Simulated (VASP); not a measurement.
# A VASP study of VO2 (PBEsol + U): structure first, properties next, part 7 of 14

Wanted: the relaxed cell of VO2 and its properties. The start is a cell from a database of measured crystal structures.

VASP 6.6.1, plane waves and PAW; the level of theory is named at each step.

So far, gap on the k-mesh (eV): step 2 (magnetic order: ferromagnetic) 1.48; step 3 (magnetic order: antiferromagnetic within the cell) 1.76; step 6 (magnetic order: antiferromagnetic, q = (1/2, 1/2, 0)) 1.57.

The database entry behind the starting cell differs from later determinations by our own check (a about 0.6 % short), so it need not match the best structure at ambient conditions.

**9. Full relaxation (PBEsol + U)**

Level of this step: PBEsol, DFT+U (V d 5 eV), spin-polarised from a ferromagnetic start; plane waves and PAW (V_sv, O) (VASP).

The start need not lie at this functional's minimum. ISIF = 3 frees volume, shape and positions, and EDIFFG sets the threshold on forces and stress at which the search stops.

Input file INCAR:

```
SYSTEM = VO2
PREC = Accurate
ENCUT = 520
EDIFF = 1E-06
NELM = 100
ISMEAR = 0
SIGMA = 0.05
LREAL = .FALSE.
ALGO = Normal
GGA = PS
NBANDS = 36
ISPIN = 2
MAGMOM = 1.07 1.07 -0.05 -0.05 -0.05 -0.05
LDAU = .TRUE.
LDAUTYPE = 2
LDAUL = 2 -1
LDAUU = 5 0
LDAUJ = 0 0
LDAUPRINT = 1
LASPH = .TRUE.
LMAXMIX = 4
LORBIT = 11
LWAVE = .FALSE.
LCHARG = .FALSE.
KPAR = 8
IBRION = 2
NSW = 60
ISIF = 3
EDIFFG = -0.01
```

Input file POSCAR:

```
VO2
1.0
    4.5300000000      0.0000000000      0.0000000000
    0.0000000000      4.5300000000      0.0000000000
    0.0000000000      0.0000000000      2.8690000000
V O
2 4
Direct
    0.0000000000      0.0000000000      0.0000000000
    0.5000000000      0.5000000000      0.5000000000
    0.3050000000      0.3050000000      0.0000000000
    0.1950000000      0.8050000000      0.5000000000
    0.6950000000      0.6950000000      0.0000000000
    0.8050000000      0.1950000000      0.5000000000
```

Input file KPOINTS:

```
Automatic mesh
0
Gamma
5 5 8
0 0 0
```

PAW data sets: V_sv and O (PBE family, release 64).

On the command line:

```sh
mpirun -np 8 vasp_std
```

What it wrote:

```text
[... set-up lines as in an earlier step ...]
 entering main loop
       N       E                     dE             d eps       ncg     rms          rms(c)
[... 17 cycles as in an earlier step ...]
   1 F= -.46248039E+02 E0= -.46248039E+02  d E =-.462480E+02  mag=     2.0000
 curvature:   0.00 expect dE= 0.000E+00 dE for cont linesearch  0.000E+00
 trial: gam= 0.00000 g(F)=  0.164E+00 g(S)=  0.660E+00 ort = 0.000E+00 (trialstep = 0.100E+01)
 search vector abs. value=  0.824E+00
 bond charge predicted
       N       E                     dE             d eps       ncg     rms          rms(c)
[... 13 cycles as in an earlier step ...]
   2 F= -.46284175E+02 E0= -.46284175E+02  d E =-.361358E-01  mag=     2.0000
[... from here on, the cycles between the ionic steps are left out ...]
   3 F= -.46441569E+02 E0= -.46441569E+02  d E =-.193530E+00  mag=     2.0000
   4 F= -.46489864E+02 E0= -.46489864E+02  d E =-.482955E-01  mag=     2.0000
   5 F= -.46489901E+02 E0= -.46489901E+02  d E =-.483327E-01  mag=     2.0000
   6 F= -.46491280E+02 E0= -.46491280E+02  d E =-.137820E-02  mag=     2.0000
   7 F= -.46491290E+02 E0= -.46491290E+02  d E =-.138840E-02  mag=     2.0000
   8 F= -.46491303E+02 E0= -.46491303E+02  d E =-.140139E-02  mag=     2.0000
   9 F= -.46491476E+02 E0= -.46491476E+02  d E =-.172835E-03  mag=     2.0000
 trial-energy change:   -0.000173  1 .order   -0.000207   -0.000703    0.000289
 step:   0.6202(harm=  0.6630)  dis= 0.00122  next Energy=   -46.491526 (dE=-0.223E-03)
 bond charge predicted
       N       E                     dE             d eps       ncg     rms          rms(c)
DAV:   1    -0.464918390904E+02   -0.36315E-03   -0.24771E-02  4320   0.121E+00    0.199E-01
DAV:   2    -0.464916118612E+02    0.22723E-03   -0.12227E-03  4424   0.371E-01    0.792E-02
DAV:   3    -0.464915568227E+02    0.55038E-04   -0.22210E-04  4876   0.136E-01    0.509E-02
DAV:   4    -0.464915392244E+02    0.17598E-04   -0.65915E-05  4380   0.855E-02    0.155E-02
DAV:   5    -0.464915379539E+02    0.12705E-05   -0.45380E-06  3984   0.165E-02    0.787E-03
DAV:   6    -0.464915375178E+02    0.43614E-06   -0.53362E-07  2176   0.762E-03
  10 F= -.46491538E+02 E0= -.46491538E+02  d E =-.234695E-03  mag=     2.0000
 curvature:  -0.45 expect dE=-0.137E-04 dE for cont linesearch -0.323E-06
 trial: gam= 0.05761 g(F)=  0.668E-05 g(S)=  0.238E-04 ort =-0.274E-04 (trialstep = 0.873E+00)
 search vector abs. value=  0.308E-04
 reached required accuracy - stopping structural energy minimisation
```

Wall time 2.4 min (8 MPI ranks of AMD EPYC 7R43, shared host); peak memory 2 GiB; 18 min of CPU time.

From OUTCAR (step 9):

```text
   NELECT =      50.0000    total number of electrons

atom =   1  type =  1  l = 2

 onsite density matrix

spin component  1

  0.5453  0.0000  0.2541  0.0000  0.0000
  0.0000  0.2129  0.0000 -0.0799  0.0000
  0.2541  0.0000  0.7729  0.0000  0.0000
  0.0000 -0.0799  0.0000  0.2129  0.0000
  0.0000  0.0000  0.0000  0.0000  0.1569

spin component  2

  0.2274  0.0000 -0.1169  0.0000  0.0000
  0.0000  0.1827  0.0000 -0.0806  0.0000
 -0.1169  0.0000  0.1300  0.0000  0.0000
  0.0000 -0.0806  0.0000  0.1827  0.0000
  0.0000  0.0000  0.0000  0.0000  0.1144

 occupancies and eigenvectors

  o =  0.0520  v =  0.0000  0.0000  0.0000  0.0000  0.0000 -0.5548  0.0000 -0.8320  0.0000  0.0000      0.0000  0.0000  0.0000  0.0000  0.0000  0.0000  0.0000  0.0000  0.0000  0.0000
  o =  0.1021  v =  0.0000  0.0000  0.0000  0.0000  0.0000  0.0000  0.7071  0.0000  0.7071  0.0000      0.0000  0.0000  0.0000  0.0000  0.0000  0.0000  0.0000  0.0000  0.0000  0.0000
  o =  0.1144  v =  0.0000  0.0000  0.0000  0.0000  0.0000  0.0000 -0.0000  0.0000 -0.0000  1.0000      0.0000  0.0000  0.0000  0.0000  0.0000  0.0000  0.0000  0.0000  0.0000  0.0000
  o =  0.1330  v =  0.0000  0.7071 -0.0000  0.7071  0.0000  0.0000  0.0000  0.0000  0.0000  0.0000      0.0000  0.0000  0.0000  0.0000  0.0000  0.0000  0.0000  0.0000  0.0000  0.0000
  o =  0.1569  v =  0.0000 -0.0000 -0.0000 -0.0000  1.0000  0.0000  0.0000  0.0000  0.0000  0.0000      0.0000  0.0000  0.0000  0.0000  0.0000  0.0000  0.0000  0.0000  0.0000  0.0000
  o =  0.2633  v =  0.0000  0.0000  0.0000  0.0000  0.0000 -0.0000 -0.7071 -0.0000  0.7071 -0.0000      0.0000  0.0000  0.0000  0.0000  0.0000  0.0000  0.0000  0.0000  0.0000  0.0000
  o =  0.2928  v = -0.0000  0.7071  0.0000 -0.7071 -0.0000  0.0000  0.0000  0.0000  0.0000  0.0000      0.0000  0.0000  0.0000  0.0000  0.0000  0.0000  0.0000  0.0000  0.0000  0.0000
  o =  0.3053  v =  0.0000  0.0000  0.0000  0.0000  0.0000 -0.8320  0.0000  0.5548 -0.0000  0.0000      0.0000  0.0000  0.0000  0.0000  0.0000  0.0000  0.0000  0.0000  0.0000  0.0000
  o =  0.3807  v = -0.8393 -0.0000  0.5437  0.0000  0.0000  0.0000  0.0000  0.0000  0.0000  0.0000      0.0000  0.0000  0.0000  0.0000  0.0000  0.0000  0.0000  0.0000  0.0000  0.0000
  o =  0.9376  v = -0.5437  0.0000 -0.8393 -0.0000 -0.0000  0.0000  0.0000  0.0000  0.0000  0.0000      0.0000  0.0000  0.0000  0.0000  0.0000  0.0000  0.0000  0.0000  0.0000  0.0000

atom =   2  type =  1  l = 2

 onsite density matrix

spin component  1

  0.5453  0.0000 -0.2541  0.0000  0.0000
  0.0000  0.2129  0.0000  0.0799  0.0000
 -0.2541  0.0000  0.7729  0.0000 -0.0000
  0.0000  0.0799  0.0000  0.2129  0.0000
  0.0000  0.0000 -0.0000  0.0000  0.1569

spin component  2

  0.2274  0.0000  0.1169  0.0000 -0.0000
  0.0000  0.1827  0.0000  0.0806  0.0000
  0.1169  0.0000  0.1300  0.0000 -0.0000
  0.0000  0.0806  0.0000  0.1827  0.0000
 -0.0000  0.0000 -0.0000  0.0000  0.1144

 occupancies and eigenvectors

  o =  0.0520  v =  0.0000  0.0000  0.0000  0.0000  0.0000 -0.5548  0.0000  0.8320  0.0000  0.0000      0.0000  0.0000  0.0000  0.0000  0.0000  0.0000  0.0000  0.0000  0.0000  0.0000
  o =  0.1021  v =  0.0000  0.0000  0.0000  0.0000  0.0000  0.0000 -0.7071  0.0000  0.7071 -0.0000      0.0000  0.0000  0.0000  0.0000  0.0000  0.0000  0.0000  0.0000  0.0000  0.0000
  o =  0.1144  v =  0.0000  0.0000  0.0000  0.0000  0.0000 -0.0000 -0.0000  0.0000  0.0000 -1.0000      0.0000  0.0000  0.0000  0.0000  0.0000  0.0000  0.0000  0.0000  0.0000  0.0000
  o =  0.1330  v =  0.0000 -0.7071  0.0000  0.7071 -0.0000  0.0000  0.0000  0.0000  0.0000  0.0000      0.0000  0.0000  0.0000  0.0000  0.0000  0.0000  0.0000  0.0000  0.0000  0.0000
  o =  0.1569  v =  0.0000 -0.0000  0.0000  0.0000  1.0000  0.0000  0.0000  0.0000  0.0000  0.0000      0.0000  0.0000  0.0000  0.0000  0.0000  0.0000  0.0000  0.0000  0.0000  0.0000
  o =  0.2633  v =  0.0000  0.0000  0.0000  0.0000  0.0000  0.0000  0.7071  0.0000  0.7071  0.0000      0.0000  0.0000  0.0000  0.0000  0.0000  0.0000  0.0000  0.0000  0.0000  0.0000
  o =  0.2928  v =  0.0000 -0.7071  0.0000 -0.7071 -0.0000  0.0000  0.0000  0.0000  0.0000  0.0000      0.0000  0.0000  0.0000  0.0000  0.0000  0.0000  0.0000  0.0000  0.0000  0.0000
  o =  0.3053  v =  0.0000  0.0000  0.0000  0.0000  0.0000 -0.8320  0.0000 -0.5548  0.0000  0.0000      0.0000  0.0000  0.0000  0.0000  0.0000  0.0000  0.0000  0.0000  0.0000  0.0000
  o =  0.3807  v = -0.8393  0.0000 -0.5437  0.0000  0.0000  0.0000  0.0000  0.0000  0.0000  0.0000      0.0000  0.0000  0.0000  0.0000  0.0000  0.0000  0.0000  0.0000  0.0000  0.0000
  o =  0.9376  v = -0.5437  0.0000  0.8393  0.0000 -0.0000  0.0000  0.0000  0.0000  0.0000  0.0000      0.0000  0.0000  0.0000  0.0000  0.0000  0.0000  0.0000  0.0000  0.0000  0.0000

 E-fermi :   5.4361

 spin component 1
 k-point     1 :       0.0000    0.0000    0.0000
  band No.  band energies     occupation
    ...
     22       3.3940      1.00000
     23       4.0716      1.00000
     24       4.4959      1.00000
     25       4.4959      1.00000
     26       5.0612      1.00000
     27       6.5230      0.00000
     28       6.6378      0.00000
     29       6.6378      0.00000
     30       7.4056      0.00000
     31       8.7031      0.00000
    ...

 k-point     2 :       0.2000    0.0000    0.0000
  band No.  band energies     occupation
    ...
     22       3.5226      1.00000
     23       3.7344      1.00000
     24       3.9620      1.00000
     25       4.3144      1.00000
     26       4.8833      1.00000
     27       6.8164      0.00000
     28       6.8177      0.00000
     29       6.9268      0.00000
     30       7.9029      0.00000
     31       8.5107      0.00000
    ...

  Total        0.0366159      0.0366159     -0.0167505     -0.0000000      0.0000000      0.0000000
  in kB        0.9699399      0.9699399     -0.4437148     -0.0000000      0.0000000      0.0000000
  external PRESSURE =       0.4987217 kB  Pullay stress =       0.0000000 kB

 POSITION                                       TOTAL-FORCE (eV/Angst)
 -----------------------------------------------------------------------------------
      0.00000      0.00000      0.00000         0.000000      0.000000      0.000000
      2.23843      2.23843      1.50889         0.000000      0.000000      0.000000
      1.34459      1.34459      0.00000         0.004159      0.004159      0.000000
      0.89385      3.58302      1.50889        -0.004159      0.004159      0.000000
      3.13228      3.13228      0.00000        -0.004159     -0.004159     -0.000000
      3.58302      0.89385      1.50889         0.004159     -0.004159     -0.000000
 -----------------------------------------------------------------------------------
    total drift:                               -0.000000      0.000000     -0.000000

  FREE ENERGIE OF THE ION-ELECTRON SYSTEM (eV)
  ---------------------------------------------------
  free  energy   TOTEN  =       -46.4915375178 eV

  energy  without entropy=      -46.4915375178  energy(sigma->0) =      -46.49153752

 reached required accuracy - stopping structural energy minimisation

 magnetization (x)
# of ion       s       p       d       tot
------------------------------------------
    1        0.014   0.013   1.061   1.089
    2        0.014   0.013   1.061   1.089
    3       -0.002  -0.053   0.000  -0.056
    4       -0.002  -0.053   0.000  -0.056
    5       -0.002  -0.053   0.000  -0.056
    6       -0.002  -0.053   0.000  -0.056
--------------------------------------------------
tot          0.019  -0.187   2.122   1.954

[... 8 parts as in an earlier step ...]

[... 14 further parts left out ...]
```

CONTCAR:

```
VO2
   1.00000000000000
     4.4768614232697646   -0.0000000000000000    0.0000000000000000
     0.0000000000000000    4.4768614232697646    0.0000000000000000
     0.0000000000000000    0.0000000000000000    3.0177816743149859
  V               O
     2     4
Direct
     0.0000000000000000    0.0000000000000000    0.0000000000000000
     0.5000000000000000    0.5000000000000000    0.5000000000000000
     0.3003411469582139    0.3003411469582139    0.0000000000000000
     0.1996588530417861    0.8003411469582138    0.5000000000000000
     0.6996588530417862    0.6996588530417862    0.0000000000000000
     0.8003411469582138    0.1996588530417861    0.5000000000000000
```

The magnetic order is the lowest of the few collinear ones that converged above; longer or canted patterns were not tried. The run keeps the 16 symmetry operations of its start, so it cannot find a distortion of lower symmetry.

Relaxation path:

```tsv
step	energy less that of the first step (eV)	largest force (eV/Å)	pressure (GPa)	volume (Å³)
1	0.0000	0.9224	10.85	58.87
2	-0.0361	0.2454	-14.55	64.66
3	-0.1935	0.1552	-3.91	61.75
4	-0.2418	0.0711	0.30	60.44
5	-0.2419	0.0785	0.42	60.40
6	-0.2432	0.0415	-0.18	60.56
7	-0.2433	0.0323	-0.42	60.60
8	-0.2433	0.0359	-0.39	60.58
9	-0.2434	0.0102	0.15	60.43
10	-0.2435	0.0059	0.05	60.48
```

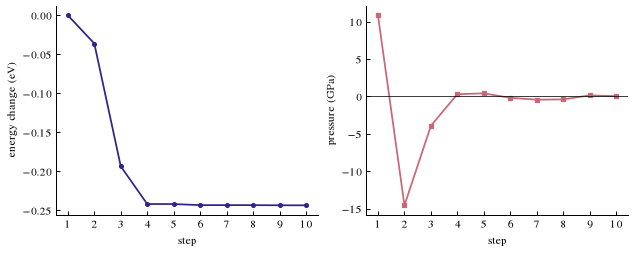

Energy and pressure along the relaxation.

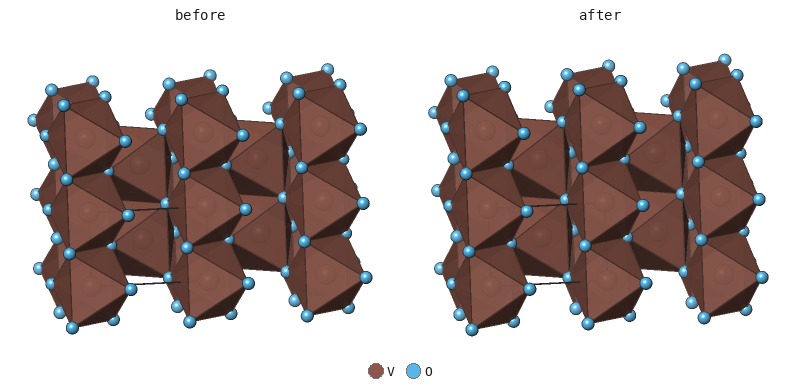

The structure before and after the relaxation, drawn at the same scale.

```tsv
conventional cell, symmetrised	before	after	change
a (Å)	4.530	4.477	-1.2 %
b (Å)	4.530	4.477	-1.2 %
c (Å)	2.869	3.018	+5.2 %
volume (Å³/atom)	9.81	10.08	+2.7 %
```

The atoms that moved most (Å, as changes of fractional coordinates times the final cell):

```tsv
atom	dx	dy	dz	length
O5	0.021	0.021	0.000	0.029
O4	0.021	-0.021	0.000	0.029
O6	-0.021	0.021	0.000	0.029
O3	-0.021	-0.021	0.000	0.029
```

The relaxed structure:

```cif
data_structure
_symmetry_space_group_name_H-M 'P 1'
_symmetry_Int_Tables_number 1
_cell_length_a 4.4769
_cell_length_b 4.4769
_cell_length_c 3.0178
_cell_angle_alpha 90.000
_cell_angle_beta 90.000
_cell_angle_gamma 90.000
_cell_volume 60.48
loop_
_atom_site_label
_atom_site_type_symbol
_atom_site_fract_x
_atom_site_fract_y
_atom_site_fract_z
_atom_site_occupancy
V1 V 0.00000 0.00000 0.00000 1
V2 V 0.50000 0.50000 0.50000 1
O3 O 0.30034 0.30034 0.00000 1
O4 O 0.19966 0.80034 0.50000 1
O5 O 0.69966 0.69966 0.00000 1
O6 O 0.80034 0.19966 0.50000 1
```

This step gave:

```yaml
electrons: 50
bands: 36
irreducible_k_points: 30
symmetry_operations: 16
free_energy_toten: -46.49 eV
fermi_energy: 5.436 eV
pressure: 0.04987 GPa
valence_top_at_k: 0, 0, 0
conduction_bottom_at_k: 0.4, 0, 0.375
least_direct_gap_at_k: 0, 0, 0
scf_cycles_over_all_ionic_steps: 86
gap_on_the_k_mesh: 1.290 eV
least_direct_gap_on_the_k_mesh: 1.462 eV
```

Spin moment in the PAW sphere by atom:

```tsv
atom	spin moment in the PAW sphere (μB)
V1	1.09
V2	1.09
O3	-0.06
O4	-0.06
O5	-0.06
O6	-0.06
```

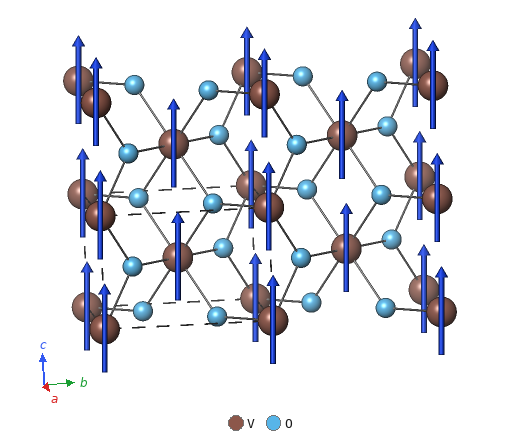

Spin moment in the PAW sphere as arrows, the longest 1.09 μB. Up and down stand for the sign. Arrows give size and sign along the axis of quantisation, drawn up and down the page. 1×2×2 cells are drawn. Some periodic images of atoms are drawn too.

It ends with a largest force of 0.006 eV/Å and a pressure of 0.05 GPa.

(Part 7 of 14 ends here.)

[Lines on the potential files, build, host, timing and source positions are cut from VASP's logs without a mark.]

[Logs are printed without paths, hosts, clocks, repeated set-up lines and the standing remarks that a program may print on its own settings, such as how far it seeks lower states.]

[Hosts, paths, dates, database ids (printed as entryN), source tags and the programs' standing remarks are cut or masked in the printed files.]

[A measured line is paired with the nearest computed mode of its activity, which favours agreement.]

[In band tables of VASP the shares of atoms and orbitals are scaled to a sum of 1 inside the atoms' spheres.]
